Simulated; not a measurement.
# NaF (Villiaumite, Fm-3m): thermal expansion from first principles, part 2 of 5

Wanted: α(T), C_P(T) and B(T) of NaF (Villiaumite) in the quasi-harmonic approximation.

What experiment has found for this phase:
- volume expansion coefficient 95.1 1e-6/K and heat capacity C_P per formula unit 46.9 J/mol/K near room temperature (given in “High-Throughput Prediction of Finite-Temperature Properties using the Quasi-Harmonic Approximation”, 2016, arXiv:1603.06924)
- volume expansion coefficient 102.6 1e-6/K near room temperature (given in “Descriptors for thermal expansion in solids”, 2017, arXiv:1701.03966)

DFT LDA, scalar-relativistic, plane waves, PAW (the session's first sound run).

So far. Step 2 (A first coarse run): The start is under -4.5 GPa at this level and looks like an insulator or semiconductor on this mesh.

**4. A second relaxation**

The relaxation is run once more from where the first one ended, as the script does after a large change of volume or of the gap, with mesh and occupations reviewed.

Input file input.yaml:

```yaml
crystal:
  lattice:
    - [0.0, 2.2518000979, 2.2518000979]
    - [2.2518000979, 0.0, 2.2518000979]
    - [2.2518000979, 2.2518000979, 0.0]
  atoms:
    - { symbol: Na, position: [0.0, 0.0, 0.0] }
    - { symbol: F, position: [0.5, 0.5, 0.5] }
kpoints:
  mp_grid: { grid: [10, 10, 10] }
hamiltonian:
  xc: lda
scf:
  occupations: { method: gaussian, width: 0.02 }
  lower_state_search: "off"
output:
  forces: true
  stress: true
  eigenvalues: true
  write_density: true
  write_potential: true
  elf: true
  volumetric_format: npy
relax:
  adjacent_minimum: "off"
  f_tol: 0.005
  max_steps: 80
  cell: { stress_tol: 0.05 }
```

Launch:

```sh
$ dft run input.yaml --threads 4 --pin off --max-ram 16384MiB --backend cpu --events-out ev --progress --plain --runs-dir out
```

Numbers of over 12 decimals in the logs are rounded to 6 here.

The log of the run:

```text
[...]
Crystal: 2 atoms, lattice volume = 22.836 Å³
Basis set: ecut = 420 eV, 459 PW (Γ)
Bands: 12, of which v1, the nominal top of the filled ones, is band 8 counted from 1 (7 counted from 0)
Symmetry: 48 space group operations
[...]
k-points: 47 of 1000
[...]
SCF iter   1: F=—  HF=-2263.116370 eV  |F-HF|=—  |Δ(HF+E_count)|=         —  Δρ=2.02e-2  dr2=6.40e-2  ethr=1.77e-3  ⟨swp⟩=5.9  Hψ=3133  notcnv=0
[...]
SCF iter   6: F=-2263.092207 eV  HF=-2263.092207 eV  |F-HF|=2.25e-9  |Δ(HF+E_count)|=   4.92e-8  Δρ=4.52e-6  dr2=2.51e-9  ethr=6.25e-10  ⟨swp⟩=8.7  Hψ=3478  notcnv=0
SCF 1 converged in 6 iterations: F = -2263.092207 eV  dr2 = 2.51e-9
[...]
relax step   1: F+E_penalty+E_count = -2263.09220717 eV  Δ(F+E_penalty+E_count) = +0.000e0 eV  max|allowed force component| = 9.032e-29 eV/Å  Δτ_max = 0.0000 Å  P = -0.045 GPa  Ω = 22.836 Å³  (6 SCF iters, dr2 threshold 1.00e-7 eV, accepted)
[...]
SCF iter   1: F=—  HF=-2263.092208 eV  |F-HF|=—  |Δ(HF+E_count)|=         —  Δρ=4.15e-6  dr2=2.59e-9  ethr=6.01e-7  ⟨swp⟩=2.5  Hψ=4536  notcnv=0
eigensolver tolerance schedule: the retry pair's looser diagonalisation over-reported the residual by 37150.61 of it (diagonalisation noise at an unbounded share of the residual, at the tolerance the schedule requests for it); recorded, not acted on — ethr = c·dr2/N_el stays at c = 1.0e-1
[...]
SCF iter   2: F=—  HF=-2263.092207 eV  |F-HF|=—  |Δ(HF+E_count)|=   3.72e-7  Δρ=2.64e-6  dr2=8.35e-10  ethr=1.62e-11  ⟨swp⟩=3.0  Hψ=1060  notcnv=0
[...]
SCF iter   4: F=-2263.092207 eV  HF=-2263.092207 eV  |F-HF|=9.09e-12  |Δ(HF+E_count)|=  3.82e-11  Δρ=3.29e-7  dr2=8.14e-12  ethr=1.00e-12  ⟨swp⟩=5.0  Hψ=2037  notcnv=0
SCF 2 converged in 4 iterations: F = -2263.092207 eV  dr2 = 8.14e-12
relax step   2: F+E_penalty+E_count = -2263.09220717 eV  Δ(F+E_penalty+E_count) = -1.643e-9 eV  max|allowed force component| = 9.913e-29 eV/Å  Δτ_max = 0.0000 Å  P = -0.044 GPa  Ω = 22.836 Å³  stress off target by 4.42e-2 GPa  SCF on the basis re-selected at this cell (its energy is not comparable with the rows above)  (4 SCF iters)
basis re-selected at this cell: Δ(F+E_penalty+E_count) = -1.643e-9 eV, ΔP = +0.000 GPa vs the last step (what re-selecting the basis moved, of the pressure what is left beyond the Pulay correction that the steps carried, after the strain that the cell walked since its last selection, with what the two solves' SCF thresholds leave and, on support functions, any second-order correction that the steps lacked; it is no m [...]
SCF converged after 4 iterations
Free energy (F): -2263.092207 eV
[...]
Internal energy: -2263.092207 eV  (E = F + TS)
E sigma→0 (E₀):  -2263.092207 eV
Fermi energy:    4.473657 eV
[...]
--- Stress (GPa, compression-positive) ---
       -0.044183       0.000000       0.000000
        0.000000      -0.044183       0.000000
       -0.000000       0.000000      -0.044183
  P = ⅓ Tr σ = -0.0442 GPa (-0.442 kbar)
--- Band table (eV; the first three rows and the last of 47) ---
  k-point 0: bands = [... 4 lower, -17.2983, 1.2460, 1.2460, 1.2460, 7.7013, 20.3966, 20.3966, 20.3966]
  k-point 1: bands = [... 4 lower, -17.1197, 1.0159, 1.2160, 1.2160, 8.0858, 19.0737, 20.5768, 20.5768]
  k-point 2: bands = [... 4 lower, -16.8444, 0.4870, 1.1362, 1.1362, 9.0595, 17.2971, 21.0416, 21.0416]
  k-point 46: bands = [... 4 lower, -16.7891, 0.0884, 0.3953, 0.5925, 14.5662, 14.6620, 16.7607, 19.1727]
--- Relaxed structure (1 steps of the walk, 1 accepted, 1 SCFs on fresh bases) ---
[...]
cell:  # Å, volume = 22.8360 Å³
    - [0.0, 2.2518000979, 2.2518000979]
    - [2.2518000979, 0.0, 2.2518000979]
    - [2.2518000979, 2.2518000979, 0.0]
  atoms:
    - { symbol: Na, position: [0.0, 0.0, 0.0] }
    - { symbol: F, position: [0.500000, 0.500000, 0.500000] }
```

Wall time 0.66 s (4 threads of Arm Neoverse V2, shared host); peak memory 0.27 GiB; 1.9 s of CPU time.

Little changed from the start: no atom moved by 0.005 Å and no cell edge by 0.1 %.

Numbers from this step:

```yaml
pressure: -0.04418 GPa
```

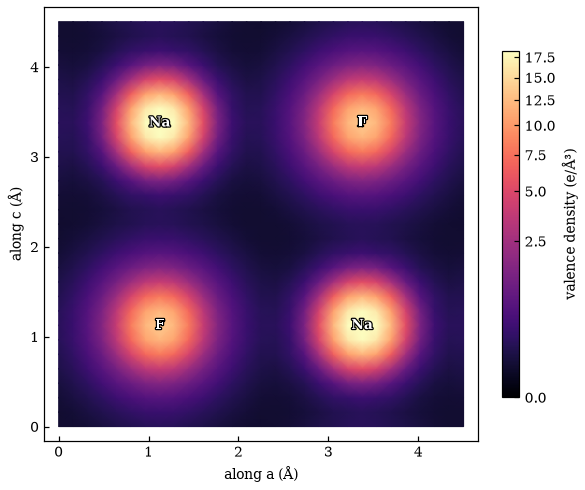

Valence density in the ac plane of the conventional cell at fractional y = 0.000, with atoms of Na and F within 0.2 Å of it. It is the smooth field of the valence electrons, not physical close to the nuclei. The map starts off the cell's origin, so that atoms lie inside it. The colour scale is stretched toward low values.

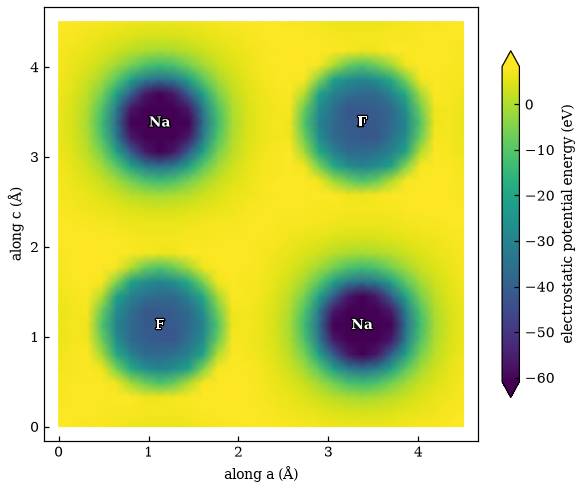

Electrostatic potential energy in the ac plane of the conventional cell at fractional y = 0.000, with atoms of Na and F within 0.2 Å of it. With pseudopotentials it is smooth inside the atoms' cores, unlike the true potential. The map starts off the cell's origin, so that atoms lie inside it.

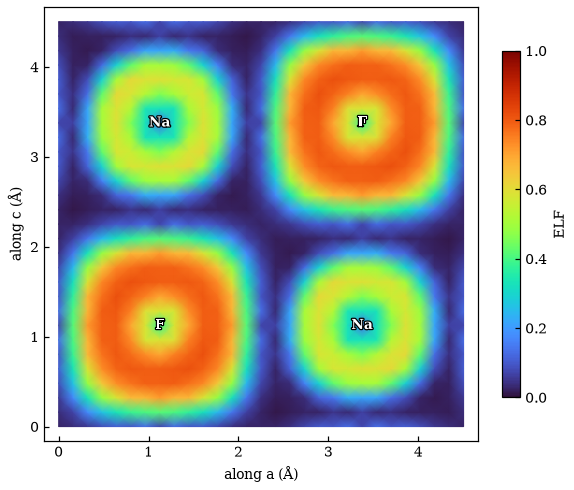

ELF in the ac plane of the conventional cell at fractional y = 0.000, with atoms of Na and F within 0.2 Å of it. It is the smooth field of the valence electrons, not physical close to the nuclei. The map starts off the cell's origin, so that atoms lie inside it.

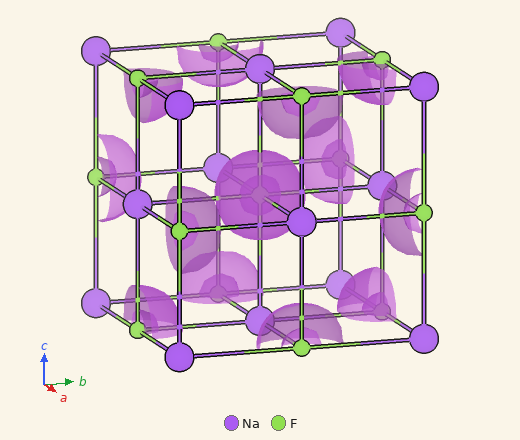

Surface of ELF = 0.73.

**5. Tight relaxation**

The relaxation is repeated with tighter thresholds on force and stress, since phonons are sensitive to what is left; a change of mesh or smearing in the input moves the cell too.

input.yaml, the sections that differ from step 4:

```yaml
kpoints:
  mp_grid: { grid: [12, 12, 12] }
scf:
  occupations: { method: fixed }
  lower_state_search: "off"
relax:
  adjacent_minimum: "off"
  f_tol: 0.001
  max_steps: 60
  cell: { stress_tol: 0.01 }
# crystal, hamiltonian, output: as in step 4
```

The log of the run:

```text
[...]
Crystal: 2 atoms, lattice volume = 22.836 Å³
Basis set: ecut = 420 eV, 459 PW (Γ)
Bands: 12, of which v1, the nominal top of the filled ones, is band 8 counted from 1 (7 counted from 0)
Symmetry: 48 space group operations
[...]
k-points: 72 of 1728
[...]
SCF iter   1: F=—  HF=-2263.116425 eV  |F-HF|=—  |Δ(HF+E_count)|=         —  Δρ=2.02e-2  dr2=6.39e-2  ethr=1.77e-3  ⟨swp⟩=4.5  Hψ=4187  notcnv=0  defer=137
[...]
SCF iter   6: F=-2263.092296 eV  HF=-2263.092296 eV  |F-HF|=2.34e-9  |Δ(HF+E_count)|=   4.99e-8  Δρ=4.58e-6  dr2=2.59e-9  ethr=6.25e-10  ⟨swp⟩=8.9  Hψ=5541  notcnv=0
SCF 1 converged in 6 iterations: F = -2263.092296 eV  dr2 = 2.59e-9
[...]
relax step   1: F+E_penalty+E_count = -2263.09229646 eV  Δ(F+E_penalty+E_count) = +0.000e0 eV  max|allowed force component| = 1.242e-28 eV/Å  Δτ_max = 0.0000 Å  P = -0.044 GPa  Ω = 22.836 Å³  (6 SCF iters, dr2 threshold 1.00e-7 eV, accepted)
Crystal: 2 atoms, lattice volume = 22.831 Å³
[...]
SCF iter   3: F=-2263.092322 eV  HF=-2263.092322 eV  |F-HF|=1.77e-9  |Δ(HF+E_count)|=   3.18e-9  Δρ=3.84e-6  dr2=2.58e-9  ethr=3.02e-11  ⟨swp⟩=6.4  Hψ=4189  notcnv=0
SCF 2 converged in 3 iterations: F = -2263.092322 eV  dr2 = 2.58e-9
relax step   2: F+E_penalty+E_count = -2263.09232196 eV  Δ(F+E_penalty+E_count) = -2.550e-5 eV  max|allowed force component| = 9.335e-30 eV/Å  Δτ_max = 0.0000 Å  P = -0.027 GPa  Ω = 22.831 Å³  energy of the carried Pulay correction = +2.432e-5 eV  (3 SCF iters, dr2 threshold 4.83e-9 eV, accepted)
Crystal: 2 atoms, lattice volume = 22.822 Å³
[...]
SCF iter   4: F=-2263.092362 eV  HF=-2263.092362 eV  |F-HF|=7.50e-10  |Δ(HF+E_count)|=   2.61e-9  Δρ=3.17e-6  dr2=1.40e-9  ethr=1.16e-11  ⟨swp⟩=7.0  Hψ=4866  notcnv=0
SCF 3 converged in 4 iterations: F = -2263.092362 eV  dr2 = 1.40e-9
relax step   3: F+E_penalty+E_count = -2263.09236231 eV  Δ(F+E_penalty+E_count) = -4.035e-5 eV  max|allowed force component| = 7.428e-30 eV/Å  Δτ_max = 0.0000 Å  P = -0.001 GPa  Ω = 22.822 Å³  energy of the carried Pulay correction = +6.390e-5 eV  (4 SCF iters, dr2 threshold 1.85e-9 eV, accepted)
[...]
SCF iter   6: F=-2263.092324 eV  HF=-2263.092324 eV  |F-HF|=4.55e-13  |Δ(HF+E_count)|=  1.36e-12  Δρ=2.66e-8  dr2=1.26e-13  ethr=1.00e-12  ⟨swp⟩=5.2  Hψ=4504  notcnv=0
SCF 4 converged in 6 iterations: F = -2263.092324 eV  dr2 = 1.26e-13
relax step   4: F+E_penalty+E_count = -2263.09232428 eV  Δ(F+E_penalty+E_count) = +3.803e-5 eV  max|allowed force component| = 1.802e-29 eV/Å  Δτ_max = 0.0000 Å  P = -0.006 GPa  Ω = 22.822 Å³  stress off target by 6.28e-3 GPa  SCF on the basis re-selected at this cell (its energy is not comparable with the rows above)  (6 SCF iters)
[...]
SCF converged after 6 iterations
Free energy (F): -2263.092324 eV
[...]
Internal energy: -2263.092324 eV  (E = F + TS)
E sigma→0 (E₀):  -2263.092324 eV
Fermi energy:    1.251058 eV
[...]
--- Stress (GPa, compression-positive) ---
       -0.006285      -0.000000      -0.000000
       -0.000000      -0.006285      -0.000000
       -0.000000      -0.000000      -0.006285
  P = ⅓ Tr σ = -0.0063 GPa (-0.063 kbar)
--- Band table (eV; the first three rows and the last of 72) ---
  k-point 0: bands = [... 4 lower, -17.2917, 1.2511, 1.2511, 1.2511, 7.7099, 20.4059, 20.4059, 20.4059]
  k-point 1: bands = [... 4 lower, -17.1570, 1.0880, 1.2302, 1.2302, 7.9811, 19.3896, 20.5324, 20.5324]
  k-point 2: bands = [... 4 lower, -16.9291, 0.6827, 1.1715, 1.1715, 8.6988, 17.8693, 20.8761, 20.8761]
  k-point 71: bands = [... 4 lower, -16.7518, 0.2422, 0.2422, 0.5776, 14.6295, 14.6295, 17.0701, 18.8062]
--- Relaxed structure (3 steps of the walk, 3 accepted, 1 SCFs on fresh bases) ---
[...]
cell:  # Å, volume = 22.8221 Å³
    - [0, 2.251343, 2.251343]
    - [2.251343, 0, 2.251343]
    - [2.251343, 2.251343, 0]
  atoms:
    - { symbol: Na, position: [0, 0, 0] }
    - { symbol: F, position: [0.5, 0.5, 0.5] }
```

Run time: 1.4 s. Hardware: 4 threads; peak memory 0.28 GiB.

Little changed from the start: no atom moved by 0.005 Å and no cell edge by 0.1 %.

This step gave:

```
pressure          : -0.006285 GPa
gap on the k-mesh : 6.459 eV
volume per atom   : 11.41 Å³/atom
```

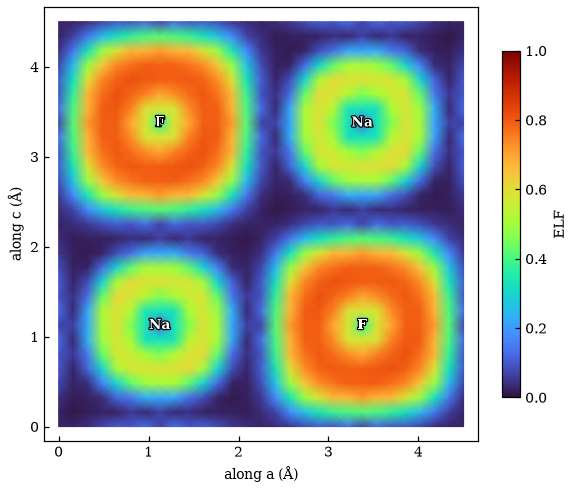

ELF in the ac plane of the conventional cell at fractional y = 0.000, with atoms of Na and F within 0.2 Å of it. It is the smooth field of the valence electrons, not physical close to the nuclei. The map starts off the cell's origin, so that atoms lie inside it.

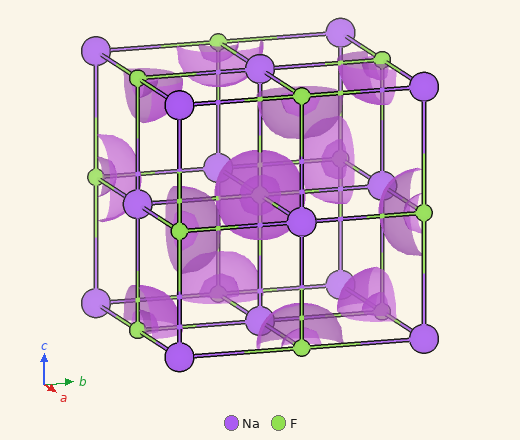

Surface of ELF = 0.73.

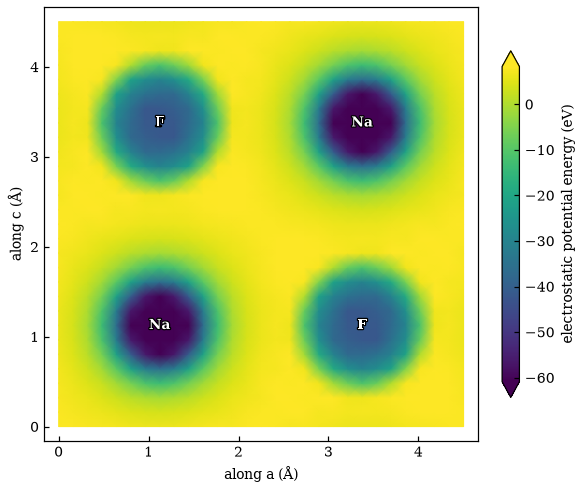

Electrostatic potential energy in the ac plane of the conventional cell at fractional y = 0.000, with atoms of Na and F within 0.2 Å of it. With pseudopotentials it is smooth inside the atoms' cores, unlike the true potential. The map starts off the cell's origin, so that atoms lie inside it.

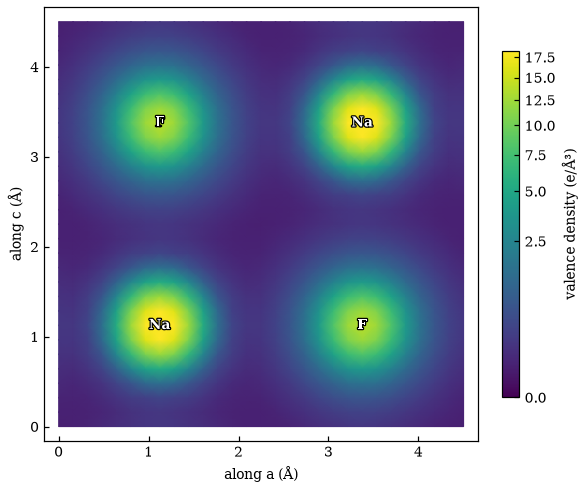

Valence density in the ac plane of the conventional cell at fractional y = 0.000, with atoms of Na and F within 0.2 Å of it. It is the smooth field of the valence electrons, not physical close to the nuclei. The map starts off the cell's origin, so that atoms lie inside it. The colour scale is stretched toward low values.

The residual pressure is -0.0063 GPa, small enough for phonons.

(Part 2 of 5 ends here.)

[Logs are printed without paths, hosts, clocks, repeated set-up lines and the standing remarks that a program may print on its own settings, such as how far it seeks lower states.]

[Hosts, paths, dates, database ids (printed as entryN), source tags and the programs' standing remarks are cut or masked in the printed files.]

[A step with changed settings may run another functional than the one named; its input shows which.]
